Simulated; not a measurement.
# Single-point calculation, with input and output: TiSi2

- system: TiSi2 (P1, 6 atoms in the cell)
- method: DFT PBE, scalar-relativistic, plane waves, PAW, no spin polarisation

The structure derives from a Materials Project entry. It belongs to a series of runs on one base structure; here: all atoms moved at random, sigma 0.02 A a component. Figures and captions count atoms from 1; the log counts them from 0 in places.

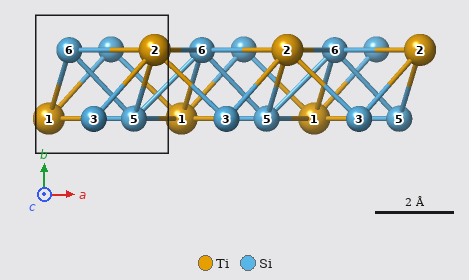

*The structure as given in the input (ball-and-stick view of the reduced cell, repeated 3 × 1 × 1, along the c axis; atoms are numbered from 1 in the order of the input). An atom can appear more than once, as a periodic image.*

Near neighbours in the periodic cell (some may lie outside the picture): Ti has 10 Si at 2.56 to 2.86 Å; Si has 2 Si at 2.39 to 2.40 Å and 6 Ti at 2.56 to 2.86 Å; Si has 4 Si at 2.48 to 2.56 Å and 4 Ti at 2.64 to 2.73 Å.

### Input
```yaml
crystal:
  lattice:
    - [1.7738039271, -6.7803428775, 0.0]
    - [1.7738039271, 6.7803428775, 0.0]
    - [0.0, 0.0, 3.5792221396]
  atoms:
    - { symbol: Ti, position: [0.8977786137, 0.1001371158, 0.7478148356] }
    - { symbol: Ti, position: [0.1052427715, 0.8978965328, 0.25152197] }
    - { symbol: Si, position: [0.5536366939, 0.4383310001, 0.7501546656] }
    - { symbol: Si, position: [0.4491679791, 0.5687717603, 0.2477861741] }
    - { symbol: Si, position: [0.2437480285, 0.7407939452, 0.7490156019] }
    - { symbol: Si, position: [0.7504259133, 0.2540696459, 0.2537067528] }
basis:
  ecutwfc: 420
kpoints:
  mp_grid: { grid: [10, 10, 10] }
hamiltonian:
  xc: pbe
scf:
  occupations: { method: gaussian, width: 0.15 }
output:
  forces: true
  stress: true
  eigenvalues: true
```

Run on 2 threads of Oxide Virtual Turin-like (Zen 5), 32 GiB of memory available, shared host.

Command:
```bash
dft run input.yaml --threads 2 --pin off --max-ram 5120MiB --backend cpu --events-out ev --progress --plain --runs-dir out
```

### What the program printed
```
Engine: dft, x86_64-unknown-linux-gnu
Pseudopotentials: kind: paw
Pseudopotential: Ti, paw, valence charge 12, recommended cutoff 420 eV (normal), Ti.paw
Pseudopotential: Si, paw, valence charge 4, recommended cutoff 420 eV (normal), Si.paw
Functional definition: PBE
  parameter kappa = 0.804
  parameter beta = 0.06672455060314922
  exchange = pbe_x(kappa = kappa, mu = beta*pi^2/3)
  correlation = pbe_c(beta = beta)
Crystal: 6 atoms, lattice volume = 86.095 Å³
Basis set: ecut = 420 eV, 1685 PW (Γ), exchange–correlation on 96×96×48 points (8 copies of the dense FFT grid, shifted against one another)
Bands: 26, of which v1, the nominal top of the filled ones, is band 20 counted from 1 (19 counted from 0)
Symmetry: 1 space group operations
Space group: P1 (ITA 1), of the structure as read, at distance tolerance 4.4e-5 Å
k-points: 504 of 1000 (time reversal used)
Non-local potential: Ti, projectors of the file, l = 0: 3, l = 1: 2, l = 2: 3, l = 3: 1
Non-local potential: Si, projectors of the file, l = 0: 2, l = 1: 2, l = 2: 2
PAW form: soft (Blöchl's): semilocal exchange-correlation on the pseudo side does not see the compensation charge
PAW one-centre angular grid: Ti, 590 points (default); XC on 64 Gauss nodes
PAW one-centre angular grid: Si, 110 points (default); XC on 64 Gauss nodes
Initial density: superposition of atomic densities (neutral atoms: chi_scale 0, normalization atom), corrected by the library's trained network
Initial wavefunctions: pseudopotential atomic-orbital guess
Functional: x = pbe(κ = 0.804, μ = 0.2195149727645171), c = pbe(β = 0.06672455060314922)
SCF iter   1: F=—  HF=-7545.957995 eV  |F-HF|=—  |Δ(HF+E_count)|=         —  Δρ=5.90e-3  dr2=4.65e-2  ethr=1.77e-3  ⟨swp⟩=5.9  Hψ=63456  notcnv=0
preconditioner: auto → Kerker (q_TF=auto, 2.401 Å⁻¹)  [metal: Δε(μ)=0.010 eV  Ē_g=6.354 eV  σ=0.150 eV  W_gap=0.04  n_scr=18 (ndim 8)  ℏωp=19.6 eV  f_vac=0.000  D(μ)=1.54/eV (n_scr^D=4)]
SCF iter   2: F=—  HF=-7545.952917 eV  |F-HF|=—  |Δ(HF+E_count)|=   5.08e-3  Δρ=2.36e-3  dr2=7.82e-3  ethr=1.16e-4  ⟨swp⟩=1.2  Hψ=17250  notcnv=0
SCF iter   3: F=—  HF=-7545.952306 eV  |F-HF|=—  |Δ(HF+E_count)|=   6.11e-4  Δρ=6.09e-4  dr2=6.54e-4  ethr=1.95e-5  ⟨swp⟩=2.0  Hψ=14292  notcnv=0
SCF iter   4: F=—  HF=-7545.952251 eV  |F-HF|=—  |Δ(HF+E_count)|=   5.49e-5  Δρ=1.21e-4  dr2=2.68e-5  ethr=1.63e-6  ⟨swp⟩=2.1  Hψ=15270  notcnv=0
SCF iter   5: F=—  HF=-7545.952366 eV  |F-HF|=—  |Δ(HF+E_count)|=   1.15e-4  Δρ=2.67e-5  dr2=9.68e-7  ethr=6.71e-8  ⟨swp⟩=2.0  Hψ=16963  notcnv=0
SCF iter   6: F=-7545.952366 eV  HF=-7545.952366 eV  |F-HF|=2.09e-8  |Δ(HF+E_count)|=   1.57e-8  Δρ=5.51e-6  dr2=3.73e-8  ethr=2.50e-10  ⟨swp⟩=8.2  Hψ=58549  notcnv=0
SCF 1 converged in 6 iterations: F = -7545.952366 eV  dr2 = 3.73e-8
  greatest PAW one-centre occupation: 0.999 electrons in one spin orbital (limit 2), on the Ti atom at site 1 (counted from 0), in its partial waves of l = 0
```

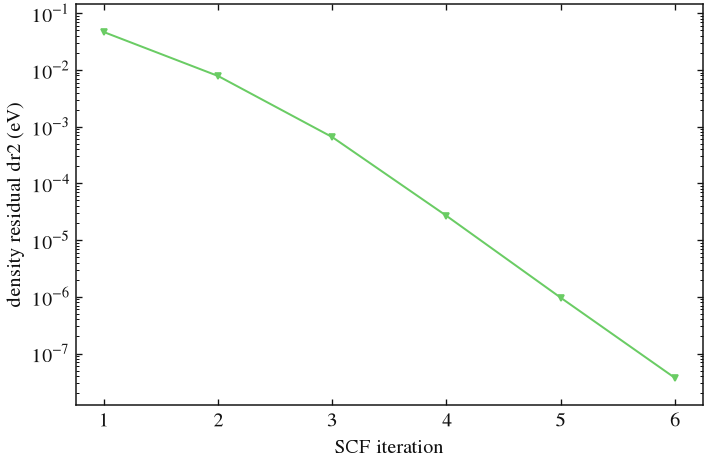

*Convergence of the self-consistent field: density residual dr2 against the SCF iteration.*

The residual falls at every step.

```
SCF converged after 6 iterations
Free energy (F): -7545.952366 eV
Harris-Foulkes:  -7545.952366 eV  (|F-HF|=2.09e-8)
Internal energy: -7545.935552 eV  (E = F + TS)
E sigma→0 (E₀):  -7545.943959 eV
Entropy (-TS):   -0.016814 eV (-2.802 meV/atom)
Fermi energy:    12.788653 eV
--- Per-component energies (eV) ---
  E_band       = -230.307317
  E_kinetic    = 718.968647
  E_local      = -2086.426164  (includes V_loc(G=0)·N_el)
  E_nonlocal   = 118.454159
  E_hartree    = 906.089128
  E_xc         = -422.762743
  E_vxc        = -440.567099  (∫ρ·V_xc dr)
  E_paw        = -4146.878730  (= ΣΔE_a)
  E_vpaw       = -352.911677  (= ΣTr[D̂ρ^β])
  E_aug_tail   = 0.000280  (compensation charges beyond the density's cutoff)
  E_ewald      = -2633.380129
  E_smearing   = -0.016814  (= −TS)
  E_closure    = 0.000000  (closes the sum)
  Σ components = -7545.952366   (vs F -7545.952366, Δ=0.00e0)
--- Forces (eV/Å), atoms counted from 1 ---
  atom   1  Ti     0.20649630     0.33662284     0.04679936
  atom   2  Ti    -0.12467915     0.02586794    -0.05658270
  atom   3  Si     0.16417780    -0.16858347    -0.02017322
  atom   4  Si    -0.30932184    -0.00301991     0.05919557
  atom   5  Si     0.24139682     0.09096746     0.08864691
  atom   6  Si    -0.17806685    -0.28185138    -0.11788609
  max |Σ_I F_I| component: 3.48e-6 eV/Å
--- Stress (GPa, compression-positive) ---
        0.350874       0.222768       0.046054
        0.222767      -0.106190       0.021545
        0.046054       0.021545       0.040596
  P = ⅓ Tr σ = 0.0951 GPa (0.951 kbar)
--- Band table (eV; the first three rows and the last of 504) ---
  k-point 0: bands = ["-44.0396", "-44.0283", "-20.3928", "-20.3578", "-20.3447", "-20.3395", "-20.3178", "-20.3048", "-0.2225", "1.9795", "4.2854", "9.3756", "9.7435", "9.8783", "10.2256", "10.3407", "10.6313", "10.7120", "10.7382", "13.2256", "13.4400", "13.5964", "13.7221", "14.0890", "14.2037", "14.8762"]
  k-point 1: bands = ["-44.0390", "-44.0282", "-20.3913", "-20.3571", "-20.3516", "-20.3392", "-20.3229", "-20.3045", "-0.1049", "2.0793", "4.3924", "8.2320", "9.2471", "9.9431", "10.3078", "10.6589", "10.6882", "10.7450", "11.0690", "12.9820", "13.3146", "13.5378", "13.8169", "14.4869", "14.5252", "14.8715"]
  k-point 2: bands = ["-44.0377", "-44.0279", "-20.3887", "-20.3682", "-20.3551", "-20.3386", "-20.3345", "-20.3056", "0.2452", "2.3779", "4.6758", "6.8049", "8.0078", "9.9965", "10.1416", "10.6563", "10.8072", "10.9429", "11.8674", "12.5497", "13.0625", "13.2506", "14.2850", "14.3333", "14.8834", "14.9808"]
  k-point 503: bands = ["-44.0336", "-44.0275", "-20.4088", "-20.4058", "-20.3496", "-20.3372", "-20.3286", "-20.3232", "2.9422", "3.0283", "3.5440", "3.5921", "9.1615", "9.2555", "9.4358", "9.4915", "10.7270", "10.7922", "11.8564", "11.9488", "13.2563", "13.3252", "14.4324", "14.4491", "15.1111", "15.1333"]
```

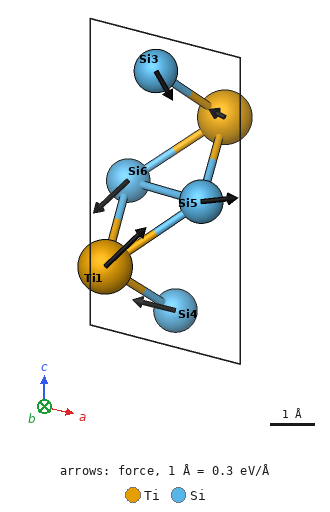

*Forces on the atoms as black arrows (ball-and-stick view of the reduced cell, along the b axis; atoms are numbered from 1 in the order of the input).*

The largest act on Ti1 (0.40 eV/Å); Si6 (0.35 eV/Å); Si4 (0.31 eV/Å); Si5 (0.27 eV/Å), among others. The geometry is not a stationary point of this energy.

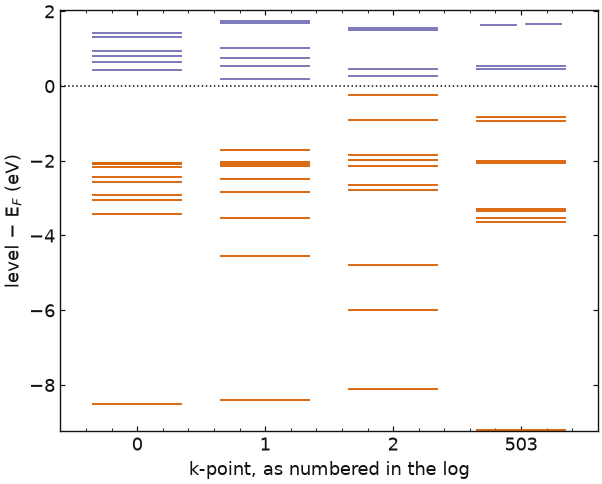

*Kohn–Sham levels near the Fermi level (dotted) at the few k-points that the log prints; levels within 0.02 eV of each other stand side by side.*

The system is metallic on the full mesh.

### Summary

```tsv
quantity	value
outcome	converged
space group (tolerance 0.01 Å)	P1 (1)
electrons treated	40
free energy	−7545.9524 eV
Fermi energy	12.789 eV
gap on the k-point mesh	none (metallic)
pressure	0.10 GPa
largest force (length of the vector)	0.398 eV/Å
wall time	18 s (CPU time 36 s)
peak memory	1.1 GiB
```
